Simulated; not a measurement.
# Which transitions make the dielectric constant of NaCl?

NaCl, cubic, space group Fm3̄m (No. 225), with a = 5.620 Å. The response was computed with r²SCAN, for independent particles, on a mesh of 8 × 8 × 8 k-points, with Gaussian lines of 0.25 eV full width.

By the Kramers–Kronig relation, ε₂ at all energies fixes ε₁ at zero, which with the ions held still is ε∞.

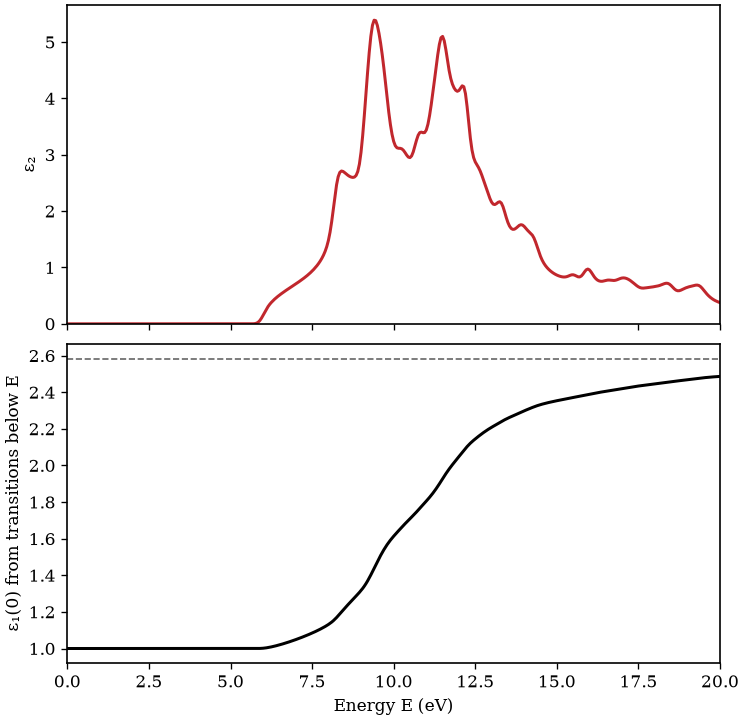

The lower curve adds up the transitions by ε₁(0) = 1 + (2/π) ∫ ε₂(E)/E dE, from zero to the energy on the axis. The dashed line marks where the run's own curve of ε₁ starts, 2.58. Half of what exceeds 1 is reached at 10.9 eV; transitions above 15 eV add 0.23. The integral ends at 2.49, so a small part comes from transitions beyond the plot. Weighted with E instead of 1/E, the same integral counts electrons: up to 20 eV it comes to 6.2 electrons for each NaCl.

Local fields, left out here, as a rule lower ε∞. The attraction between electron and hole is left out; with a gap this wide it binds excitons that shape the first part of a measured spectrum. r²SCAN as a rule gives too small a gap, and with it too large a dielectric constant.

Measured cost: 4.8 s on 4 threads of Arm Neoverse V2, shared host (SCF and optical response, r2SCAN, NaCl, 2 atoms, k-mesh 7×7×7, cutoff 500 eV, dense mesh 8×8×8).
